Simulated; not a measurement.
# VPt: single-point calculation (part 1 of 2)

System: VPt (P4/mmm, 2 atoms in the cell).
Method: DFT r2SCAN, scalar-relativistic, plane waves, PAW, spin-polarised.

The structure derives from an entry of the Crystallography Open Database. Figures and captions count atoms from 1; the log counts them from 0 in places.

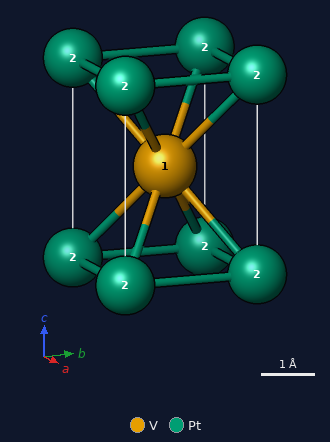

Fig. 1: The input geometry (ball-and-stick view of the cell of the calculation, seen slightly off an axis; atoms are numbered from 1 in the order of the input). An atom can appear more than once, as a periodic image.

Results in brief:

```csv
quantity,value
outcome,converged
space group (tolerance 0.01 Å),P4/mmm (123)
electrons treated,31
free energy,−15455.0604 eV
Fermi energy,20.948 eV
gap on the k-point mesh,none (metallic)
net moment of the cell,0.20 μB
integrated absolute moment,0.20 μB
pressure,−1.77 GPa
largest force (length of the vector),under 0.001 eV/Å
hardware,"1 thread of Oxide Virtual Turin-like (Zen 5), 32 GiB of memory available, shared host"
wall time,12 s
peak memory,0.45 GiB
```

Notes:

The electronic state found may not be the lowest one. Warnings of the run: the state was not tested for a lower one. Spin–orbit coupling is left out, which matters for Pt.

The input:
```yaml
crystal:
  lattice:
    - [2.6940768363, 0.0, 0.0]
    - [0.0, 2.6940768363, 0.0]
    - [0.0, 0.0, 3.88]
  atoms:
    - { symbol: V, position: [0.5, 0.5, 0.5], spin: 2.0 }
    - { symbol: Pt, position: [0.0, 0.0, 0.0] }
basis:
  ecutwfc: 500
kpoints:
  mp_grid: { grid: [6, 6, 6] }
hamiltonian:
  xc: r2scan
scf:
  occupations: { method: gaussian, width: 0.1 }
  lower_state_search: "off"
output:
  forces: true
  stress: true
  eigenvalues: true
  populations: true
magnetization:
  spin_polarized: true
```

Run as:
```bash
dft run input.yaml --threads 1 --pin off --max-ram 2560MiB --backend cpu --events-out ev --progress --plain --runs-dir out
```

The program's output:
```
Engine: dft, x86_64-unknown-linux-gnu
Pseudopotentials: kind: paw
Pseudopotential: V, paw, valence charge 13, recommended cutoff 500 eV (meta_gga), V.paw
Pseudopotential: Pt, paw, valence charge 18, recommended cutoff 500 eV (meta_gga), Pt.paw
Functional definition: r2SCAN
  parameter k0 = 0.174
  parameter k1 = 0.065
  parameter a1 = 4.9479
  exchange = r2scan_x(k0 = k0, k1 = k1, a1 = a1)
  correlation = r2scan_c
Crystal: 2 atoms, lattice volume = 28.161 Å³
Basis set: ecut = 500 eV, 683 PW (Γ), exchange–correlation on 80×80×120 points (64 copies of the dense FFT grid, shifted against one another)
Bands: 21, of which v1, the nominal top of the filled ones, is band 16 counted from 1 (15 counted from 0)
Symmetry: 16 space group operations
Space group: P4/mmm (ITA 123), of the structure as read, at distance tolerance 3.0e-5 Å
Magnetic group: BNS 123.339 (UNI 999), of the structure as read, at distance tolerance 3.0e-5 Å
k-points: 40 of 216
Non-local potential: V, projectors of the file, l = 0: 3, l = 1: 2, l = 2: 3, l = 3: 1
Non-local potential: Pt, projectors of the file, l = 0: 3, l = 1: 2, l = 2: 2, l = 3: 1
PAW form: soft (Blöchl's): semilocal exchange-correlation on the pseudo side does not see the compensation charge
PAW frozen core: V, regenerated for the run's functional (the file was generated under x = pbe(κ = 0.804, μ = 0.2195149727645171), c = pbe(β = 0.06672455060314922))
PAW frozen core: Pt, regenerated for the run's functional (the file was generated under x = pbe(κ = 0.804, μ = 0.2195149727645171), c = pbe(β = 0.06672455060314922))
PAW one-centre angular grid: V, 590 points (default); XC on 160 Gauss nodes
PAW one-centre angular grid: Pt, 590 points (default); XC on 160 Gauss nodes
Initial density: superposition of atomic densities (chi_scale 0.1, normalization cell)
Starting moments: Σ|m| = 2 μB on 1 of 2 sites
Initial wavefunctions: pseudopotential atomic-orbital guess
Functional: x = r2scan, c = r2scan; τ floored in thin density (d = 2e-4 eV/Å³)
```
